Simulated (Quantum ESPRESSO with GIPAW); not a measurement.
# Chemical-shift anisotropy of ¹⁹F in K₃YF₆

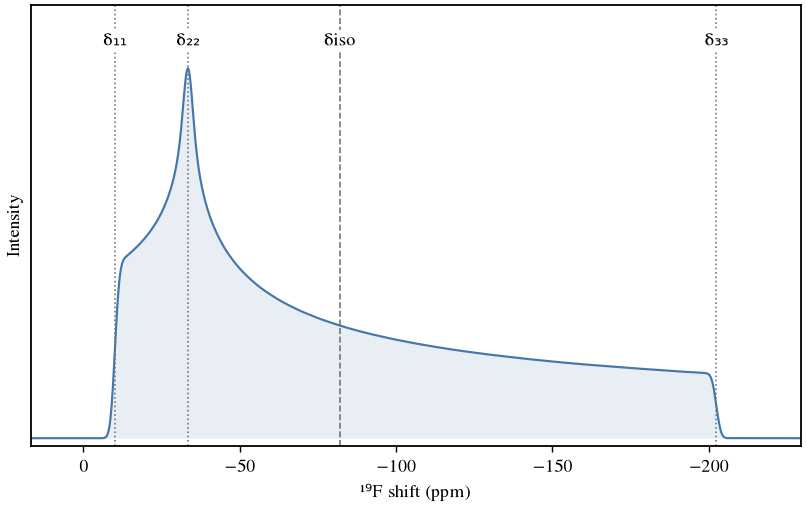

K₃YF₆, monoclinic, space group P2₁/c (No. 14). The magnetic shielding tensors come from a GIPAW calculation (PBEsol, Quantum ESPRESSO), after the atoms had been relaxed in the given cell. A straight line, fitted to 11 measured shifts of other solids with a scatter of 7.9 ppm, turns shielding into shift; the zero is CFCl₃. The plot shows what one of the F sites, F(1), would give in a powder that doesn't spin, from the shielding tensor alone; couplings to other nuclei are left out, and 2.7 ppm of broadening is added. The tensor is scaled by the slope of the line, as the shift is.

F(1) has one Y and four K at 2.16 to 3.08 Å. The pattern's two ends give δ₁₁ = −10.1 ppm and δ₃₃ = −202.4 ppm, its peak δ₂₂ = −33.5 ppm. The span is 192.3 ppm and the skew 0.76; the mean of the three, −82.0 ppm, is where the line stands under fast magic-angle spinning.

Wall times in the study that this comes from, which may hold more runs than are used here (PBEsol, K3YF6, 20 atoms, k-mesh 3×2×2, cutoff 55 Ry), all on 8 MPI ranks of Arm Neoverse V2, shared host:

| program | run | wall time |
| --- | --- | --- |
| Quantum ESPRESSO's pw.x | SCF | 67 s |
| Quantum ESPRESSO's gipaw.x | NMR shieldings | 17 min |

Each time is that of one step. Some steps read the files of earlier runs, which need not all be listed here.

[This study's Quantum ESPRESSO runs used a patched development version (8.0dev).]
